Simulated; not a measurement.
**CHN (singlet): one geometry, many settings at distance C2–H3 = 0.864 Å**

Aim: run CHN (singlet) at one geometry under a spread of methods and options, and see what each costs and gives.

Computed with an electronic-structure code, Gaussian basis. Level: the settings change from run to run.

16 further runs of the same task are left out: 13 that didn't finish, 3 set aside as unsound or not needed.

**1. The geometry**

The geometry derives from a PBE0/def2-TZVP stationary point (not a proven minimum). One bond is set to the value named and the two fragments are kept rigid.

3 atoms, charge 0, spin multiplicity 1.

Atoms are counted from 1 here; the program's logs count them from 0.

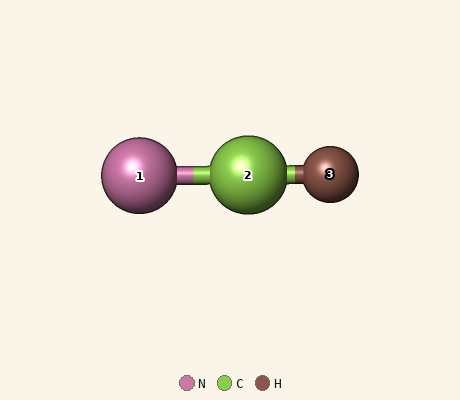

The structure; nitrogen pink, carbon green, hydrogen brown; atoms are numbered from 1 in the order of the file.

**2. MRCISD+Q(relaxed)(4,4)/6-31G***

Contents of in.yaml:

```yaml
crystal:
  periodic: [false, false, false]
  atoms:
    - {symbol: N, position_ang: [0.000000, 0.000000, 1.051737]}
    - {symbol: C, position_ang: [0.000000, 0.000000, -0.093869]}
    - {symbol: H, position_ang: [0.000000, 0.000000, -0.957869]}
basis:
  gaussian: {orbitals: "6-31G*"}
hamiltonian: {pseudopotentials: {relativity: scalar}}
correlation: {method: fic_mrcisd_q_relaxed, electrons: valence, active_space: {window: {electrons: 4, orbitals: 4}}}
```

Run with:

```console
$ dft run in.yaml --threads 1 --pin off --events-out ev --progress --plain --max-ram 2393MiB
```

Standard output, cut to the lines that bear on the results:

```text
Functional definition: HF
  name "HF"
  cite "Fock, Z. Phys. 61, 126 (1930) doi:10.1007/BF01340294"
  parent pbe
[...]
314 factors; integrals over basis functions are off by at most 4.4e-4 eV
[...]
mean field -2527.14412555 eV, -92.8708336541 hartree, gradient 6.0e-7 eV, S^2 0.000000; 0 other end points of the search recorded, 0 dependent functions left out
reference -2527.14412555 eV, -92.8708336541 hartree; 7, 7 occupied and 25, 25 virtual orbitals, 314 factors
state -2529.37837686 eV, -92.9529408753 hartree
contracted CI cycle   1: correlation -0.00000000 eV, -0.0000000000 hartree, residual 2.39e1 eV
contracted CI cycle   2: correlation -5.41693770 eV, -0.1990687887 hartree, residual 3.75e0 eV
contracted CI cycle   3: correlation -5.56074668 eV, -0.2043536714 hartree, residual 1.36e0 eV
contracted CI cycle   4: correlation -5.58036212 eV, -0.2050745253 hartree, residual 6.00e-1 eV
contracted CI cycle   5: correlation -5.58499518 eV, -0.2052447872 hartree, residual 2.52e-1 eV
contracted CI cycle   6: correlation -5.58586003 eV, -0.2052765700 hartree, residual 1.01e-1 eV
contracted CI cycle   7: correlation -5.58597482 eV, -0.2052807884 hartree, residual 4.78e-2 eV
contracted CI cycle   8: correlation -5.58600403 eV, -0.2052818618 hartree, residual 1.61e-2 eV
contracted CI cycle   9: correlation -5.58600718 eV, -0.2052819777 hartree, residual 5.23e-3 eV
contracted CI cycle  10: correlation -5.58600754 eV, -0.2052819907 hartree, residual 1.80e-3 eV
contracted CI cycle  11: correlation -5.58600758 eV, -0.2052819922 hartree, residual 6.50e-4 eV
state -2529.37837686 eV, -92.9529408753 hartree; corrected -2535.32286447 eV, -93.1713967656 hartree
Total energy: -2535.32286447 eV, -93.1713967656 hartree
Relativity: scalar
```

Wall time 0.48 s (1 thread of Arm Neoverse V1, shared host).

From the report: 20 determinants; active occupations 1.94, 1.94, 0.06, 0.06.

**3. CISDT/6-31G**

Contents of in.yaml:

```yaml
crystal:
  periodic: [false, false, false]
  atoms:
    - {symbol: N, position_ang: [0.000000, 0.000000, 1.051737]}
    - {symbol: C, position_ang: [0.000000, 0.000000, -0.093869]}
    - {symbol: H, position_ang: [0.000000, 0.000000, -0.957869]}
basis:
  gaussian: {orbitals: 6-31G}
correlation: {active_space: {ras: {orbitals: [5, 0, 13], electrons: 10, max_holes: 3, max_particles: 3}, fixed_orbitals: true}}
```

The command is unchanged.

Standard output:

```text
Functional definition: HF
  name "HF"
  cite "Fock, Z. Phys. 61, 126 (1930) doi:10.1007/BF01340294"
  parent pbe
  exchange = exact_x
  correlation = 0
291 factors; integrals over basis functions are off by at most 2.4e-4 eV
mean field evaluation 1: about -2523.4160 eV, gradient 2.3e1 eV
mean field evaluation 2: about -2523.4285 eV, gradient 2.3e1 eV
mean field evaluation 4: about -2524.8005 eV, gradient 1.9e0 eV
mean field evaluation 8: about -2524.8182 eV, gradient 3.7e-2 eV
a density is far from that of the atoms, so the factors are made again for it
314 factors; integrals over basis functions are off by at most 3.6e-5 eV
mean field evaluation 16: about -2524.8184 eV, gradient 1.1e-6 eV
mean field -2524.81844528 eV, -92.7853664807 hartree, gradient 2.2e-6 eV, S^2 0.000000; 1 other end points of the search recorded, 0 dependent functions left out
reference -2524.81844528 eV, -92.7853664807 hartree; 7, 7 occupied and 13, 13 virtual orbitals, 314 factors
state -2530.21062110 eV, -92.9835252870 hartree
Total energy: -2530.21062110 eV, -92.9835252870 hartree
```

It took 1.1 s on 1 thread of Arm Neoverse V1, shared host.

From the report: 29,284 determinants.

**4. BCCD on UHF/6-31++G****

Contents of in.yaml:

```yaml
crystal:
  periodic: [false, false, false]
  atoms:
    - {symbol: N, position_ang: [0.000000, 0.000000, 1.051737]}
    - {symbol: C, position_ang: [0.000000, 0.000000, -0.093869]}
    - {symbol: H, position_ang: [0.000000, 0.000000, -0.957869]}
basis:
  gaussian: {orbitals: "6-31++G**", fitting: {mean_field: def2-universal-jkfit}}
magnetization: {spin_polarized: true, initial_magnetization: 0}
correlation: {method: bccd, electrons: outside_noble_gas}
output: {forces: true}
```

Launched as before.

Standard output, cut to the lines that bear on the results:

```text
Functional definition: HF
  name "HF"
  cite "Fock, Z. Phys. 61, 126 (1930) doi:10.1007/BF01340294"
  parent pbe
[...]
170 factors; integrals over basis functions are off by at most 1.1e-1 eV
[...]
mean field -2526.16629046 eV, -92.8348988772 hartree, gradient 2.3e-6 eV, S^2 0.000000; 2 other end points of the search recorded, 0 dependent functions left out
2 core orbitals not correlated: weight in the atoms' cores, before any rotation towards them, 1.000 or more for the frozen orbitals, at most 0.000 for the correlated occupied ones
reference -2526.16629046 eV, -92.8348988772 hartree; 5, 5 occupied and 37, 37 virtual orbitals, 170 factors
second order -7.85502416 eV of doubles, -0.00000000 eV of singles
cycle   1  -7.72559075 eV  change    1.3e-1 eV  update   7.5e-2
[...]
cycle  12  -8.04207292 eV  change    8.5e-8 eV  update   1.9e-7
[...]
Total energy: -2534.20836337 eV, -93.1304396058 hartree
Atom 0 at     0.000000     0.000000     1.051737 Å, force     0.000000    -0.000000     2.211972 eV/Å
Atom 1 at     0.000000     0.000000    -0.093869 Å, force    -0.000000     0.000000    13.102538 eV/Å
Atom 2 at     0.000000     0.000000    -0.957869 Å, force    -0.000000    -0.000000   -15.314510 eV/Å
Dipole moment:    -0.000000    -0.000000    -0.586743 e Å
```

It took 2.5 s on 1 thread of Arm Neoverse V1, shared host.

From the report: ⟨S²⟩ of the determinant 0.000 (pure singlet: 0.00); correlation -8.0421 eV; largest double amplitude 0.05.

**5. CASSCF(6,5)/6-31G**

Contents of in.yaml:

```yaml
crystal:
  periodic: [false, false, false]
  atoms:
    - {symbol: N, position_ang: [0.000000, 0.000000, 1.051737]}
    - {symbol: C, position_ang: [0.000000, 0.000000, -0.093869]}
    - {symbol: H, position_ang: [0.000000, 0.000000, -0.957869]}
basis:
  gaussian: {orbitals: 6-31G}
correlation: {active_space: {window: {electrons: 6, orbitals: 5}}}
```

The command is unchanged.

Standard output:

```text
Functional definition: HF
  name "HF"
  cite "Fock, Z. Phys. 61, 126 (1930) doi:10.1007/BF01340294"
  parent pbe
  exchange = exact_x
  correlation = 0
291 factors; integrals over basis functions are off by at most 2.4e-4 eV
mean field evaluation 1: about -2523.4160 eV, gradient 2.3e1 eV
mean field evaluation 2: about -2523.4285 eV, gradient 2.3e1 eV
mean field evaluation 4: about -2524.8005 eV, gradient 1.9e0 eV
mean field evaluation 8: about -2524.8182 eV, gradient 3.7e-2 eV
a density is far from that of the atoms, so the factors are made again for it
314 factors; integrals over basis functions are off by at most 3.6e-5 eV
mean field evaluation 16: about -2524.8184 eV, gradient 2.2e-6 eV
mean field -2524.81844528 eV, -92.7853664807 hartree, gradient 2.2e-6 eV, S^2 0.000000; 1 other end points of the search recorded, 0 dependent functions left out
reference -2524.81844528 eV, -92.7853664807 hartree; 7, 7 occupied and 13, 13 virtual orbitals, 314 factors
state -2527.37194344 eV, -92.8792058073 hartree
Total energy: -2527.37194344 eV, -92.8792058073 hartree
```

It took 0.22 s on 1 thread of Arm Neoverse V1, shared host.

From the report: 100 determinants; active occupations 1.99, 1.93, 1.93, 0.07, 0.07.

**6. CISD/6-31G**

Changes to in.yaml since step 5:

```diff
@@ -7,3 +7,3 @@
 basis:
-  gaussian: {orbitals: 6-31G}
-correlation: {active_space: {window: {electrons: 6, orbitals: 5}}}
+  gaussian: {orbitals: 6-31G, point_charges: [{charge: 1.00, position_ang: [4.814, -0.983, 0.105]}]}
+correlation: {active_space: {ras: {orbitals: [5, 0, 13], electrons: 10, max_holes: 2, max_particles: 2}, fixed_orbitals: true}}
```

Launched as before.

Standard output:

```text
Functional definition: HF
  name "HF"
  cite "Fock, Z. Phys. 61, 126 (1930) doi:10.1007/BF01340294"
  parent pbe
  exchange = exact_x
  correlation = 0
291 factors; integrals over basis functions are off by at most 2.4e-4 eV
mean field evaluation 1: about -2523.4434 eV, gradient 2.3e1 eV
mean field evaluation 2: about -2523.4560 eV, gradient 2.3e1 eV
mean field evaluation 4: about -2524.7992 eV, gradient 1.9e0 eV
mean field evaluation 8: about -2524.8171 eV, gradient 3.7e-2 eV
a density is far from that of the atoms, so the factors are made again for it
314 factors; integrals over basis functions are off by at most 3.5e-5 eV
mean field evaluation 16: about -2524.8173 eV, gradient 2.4e-6 eV
mean field -2524.81725999 eV, -92.7853229221 hartree, gradient 2.4e-6 eV, S^2 0.000000; 1 other end points of the search recorded, 0 dependent functions left out
reference -2524.81725999 eV, -92.7853229221 hartree; 7, 7 occupied and 13, 13 virtual orbitals, 314 factors
state -2530.05325050 eV, -92.9777420240 hartree
Total energy: -2530.05325050 eV, -92.9777420240 hartree
```

Run time: 0.39 s. Hardware: 1 thread of Arm Neoverse V1, shared host.

From the report: 5,916 determinants.

**7. CCSDT(Q)/B on RHF/cc-pVDZ**

Contents of in.yaml:

```yaml
crystal:
  periodic: [false, false, false]
  atoms:
    - {symbol: N, position_ang: [0.000000, 0.000000, 1.051737]}
    - {symbol: C, position_ang: [0.000000, 0.000000, -0.093869]}
    - {symbol: H, position_ang: [0.000000, 0.000000, -0.957869]}
basis:
  gaussian: {orbitals: cc-pVDZ}
magnetization: {spin_polarized: false}
correlation: {method: ccsdt_q_b, electrons: outside_noble_gas, diis_vectors: 12}
scf: {lower_state_search: off}
output: {forces: true}
```

Launched as before.

Standard output, cut to the lines that bear on the results:

```text
Functional definition: HF
  name "HF"
  cite "Fock, Z. Phys. 61, 126 (1930) doi:10.1007/BF01340294"
  parent pbe
[...]
565 factors; integrals over basis functions are off by at most 1.5e-7 eV
[...]
mean field -2526.16560453 eV, -92.8348736699 hartree, gradient 1.8e-6 eV, S^2 0.000000; 0 other end points of the search recorded, 0 dependent functions left out
2 core orbitals not correlated: weight in the atoms' cores, before any rotation towards them, 1.000 or more for the frozen orbitals, at most 0.000 for the correlated occupied ones
reference -2526.16560453 eV, -92.8348736699 hartree; 5, 5 occupied and 26, 26 virtual orbitals, 565 factors
second order -7.60408706 eV of doubles, -0.00000000 eV of singles
cycle   1  -7.51320948 eV  change    9.1e-2 eV  update   8.7e-2
[...]
cycle  13  -8.15630388 eV  change   -1.1e-6 eV  update   4.0e-7
perturbative correction -0.03723102 eV, -0.0013682148 hartree
[...]
Total energy: -2534.35913943 eV, -93.1359805236 hartree
Atom 0 at     0.000000     0.000000     1.051737 Å, force    -0.000000     0.000000     3.510419 eV/Å
Atom 1 at     0.000000     0.000000    -0.093869 Å, force     0.000000     0.000000    12.927506 eV/Å
Atom 2 at     0.000000     0.000000    -0.957869 Å, force    -0.000000    -0.000000   -16.437925 eV/Å
Dipole moment:     0.000000    -0.000000    -0.527681 e Å
Checks for a lower state left out: starts, cluster_reference, orbital_swaps, neighbouring_geometries, increment
```

Run time: 38 s. Hardware: 1 thread of Arm Neoverse V1, shared host; peak memory 0.42 GiB.

From the report: correlation -8.1935 eV; T1 0.012; largest double amplitude 0.11.

**8. All runs side by side**

Where basis and cores are those of an earlier FCI/6-31G run (-2530.6583 eV), and the state is the same kind, the miss against it is given.

| level | correlated | functions | energy (eV) | from FCI (meV) | time |
| --- | --- | --- | --- | --- | --- |
| MRCISD+Q(relaxed)(4,4)/6-31G* (relativity set) | valence | 32 | -2535.3229 |  | 0.48 s |
| CISDT/6-31G | outside noble gas | 20 | -2530.2106 | 447.7 | 1.1 s |
| BCCD on UHF/6-31++G** | outside noble gas | 44 | -2534.2084 |  | 2.5 s |
| CASSCF(6,5)/6-31G |  | 20 | -2527.3719 | 3286.4 | 0.22 s |
| CISD/6-31G (beside a point charge) | outside noble gas | 20 | -2530.0533 |  | 0.39 s |
| CCSDT(Q)/B on RHF/cc-pVDZ | outside noble gas | 33 | -2534.3591 |  | 38 s |

**9. Results**

```
quantity                            value
    runs                                6
quickest        CASSCF(6,5)/6-31G, 0.22 s
 slowest  CCSDT(Q)/B on RHF/cc-pVDZ, 38 s
```

In words: Total energies in different bases, with other cores or another treatment of relativity can't be set against each other. CCSDT(Q)/B on RHF/cc-pVDZ took 173 times as long as CASSCF(6,5)/6-31G; the jobs differ in more than the method. Hartree-Fock, CASSCF and CASCI lack dynamic correlation by design.
